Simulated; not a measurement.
# Al12NO: the cost of one run

Computed with an electronic-structure code (DFT PBE, scalar-relativistic, plane waves, PAW, unless a step's input says otherwise).

14 further runs of the same task are left out: 14 set aside as unsound or not needed.

### 1 The system as given

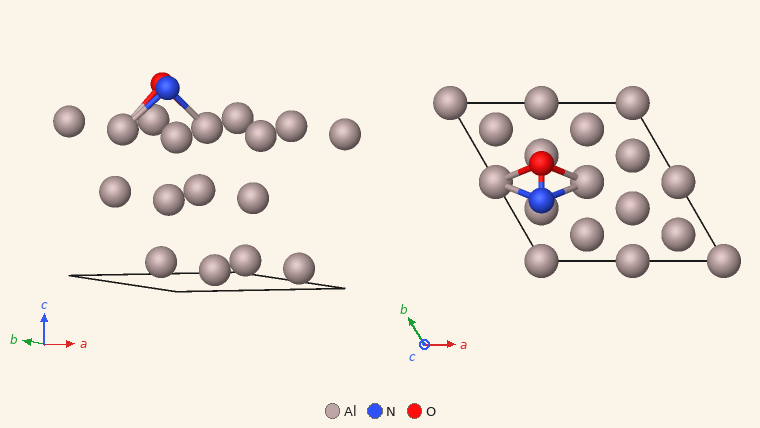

Start, viewed from the side (left, normal up) and from above (right); aluminium light grey, nitrogen blue, oxygen red; 1×1 surface cells, with atoms on the cell's edges repeated; the outline under the slab is one cell, and the vacuum is left out.

Coordinates:

```cif
data_structure
_symmetry_space_group_name_H-M 'Cm'
_symmetry_Int_Tables_number 8
_cell_length_a 9.8975
_cell_length_b 5.7143
_cell_length_c 22.6016
_cell_angle_alpha 90.000
_cell_angle_beta 90.000
_cell_angle_gamma 90.000
_cell_volume 1278.28
loop_
_atom_site_label
_atom_site_type_symbol
_atom_site_symmetry_multiplicity
_atom_site_Wyckoff_symbol
_atom_site_fract_x
_atom_site_fract_y
_atom_site_fract_z
_atom_site_occupancy
Al1 Al 4 b 0.08333 0.75000 0.17698 1
Al2 Al 2 a 0.33333 0.00000 0.17698 1
Al3 Al 2 a 0.33333 0.50000 0.17698 1
Al4 Al 2 a 0.16667 0.00000 0.27878 1
Al5 Al 4 b 0.41667 0.25000 0.27878 1
Al6 Al 2 a 0.16667 0.50000 0.27878 1
Al7 Al 2 a 0.00000 0.00000 0.38058 1
Al8 Al 4 b 0.25000 0.25000 0.38058 1
Al9 Al 2 a 0.00000 0.50000 0.38058 1
N1 N 2 a 0.19140 0.00000 0.44429 1
O1 O 2 a 0.30860 0.00000 0.44429 1
```

This is the geometry of the first run shown, built on a cell relaxed beforehand with the same method.

### 2 The scan

Atoms count from 1 in the order of the input.

NO lies flat over one site of a rigid substrate while its bond length and height are varied.

The axes are (1) distance N13-O14: 8 values from 1.060 to 3.060 Å; (2) height of the NO axis above the plane of Al9: 8 values from 0.80 to 3.60 Å.

Nothing else is relaxed. Points are written as (first, second).

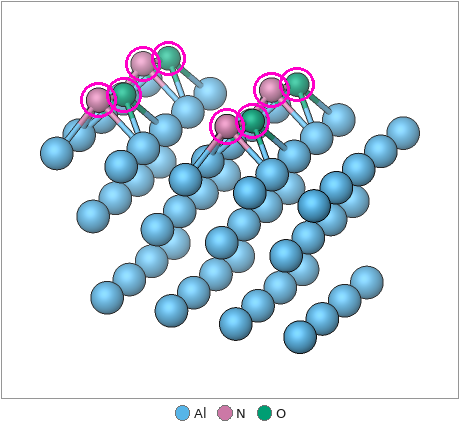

The geometry at (1.160 Å, 1.44 Å). Rings mark the moved atoms.

### 3 The run at (1.160 Å, 1.44 Å)

A dipole layer in the vacuum cancels the field that periodic copies would set up if the slab's two faces differ.

input.yaml

```yaml
crystal:
  lattice:
    - [5.7143028096, 0.0, 0.0]
    - [-2.8571514048, 4.948731398, 0.0]
    - [0.0, 0.0, 22.6016424636]
  atoms:
    - { symbol: Al, position: [0.3333333333, 0.1666666667, 0.1769782885] }
    - { symbol: Al, position: [0.3333333333, 0.6666666667, 0.1769782885] }
    - { symbol: Al, position: [0.8333333333, 0.1666666667, 0.1769782885] }
    - { symbol: Al, position: [0.8333333333, 0.6666666667, 0.1769782885] }
    - { symbol: Al, position: [0.1666666667, 0.3333333333, 0.2787817904] }
    - { symbol: Al, position: [0.1666666667, 0.8333333333, 0.2787817904] }
    - { symbol: Al, position: [0.6666666667, 0.3333333333, 0.2787817904] }
    - { symbol: Al, position: [0.6666666667, 0.8333333333, 0.2787817904] }
    - { symbol: Al, position: [0.0, 0.0, 0.3805759903] }
    - { symbol: Al, position: [0.0, 0.5, 0.3805759903] }
    - { symbol: Al, position: [0.5, 0.0, 0.3805759903] }
    - { symbol: Al, position: [0.5, 0.5, 0.3805759903] }
    - { symbol: "N", position: [0.191399123, 0.382798246, 0.4442881742], spin: 1.0 }
    - { symbol: O, position: [0.308600877, 0.617201754, 0.4442881742] }
basis:
  ecutwfc: 420
kpoints:
  mp_grid: { grid: [6, 6, 1] }
hamiltonian:
  xc: pbe
scf:
  occupations: { method: gaussian, width: 0.1 }
output:
  forces: true
  eigenvalues: true
  populations: true
magnetization:
  spin_polarized: true
efield:
  axis: 3
  dipole_correction: true
  ramp_width: 0.04
```

On the command line:

```
dft run input.yaml --threads 4 --pin off --max-ram 12288MiB --backend cpu --events-out ev --progress --plain --runs-dir out
```

**Question.** How long does this run take on 4 threads of Arm Neoverse V2, shared host, and how much memory does it need?

About 25 s, with a peak of 1.3 GiB.
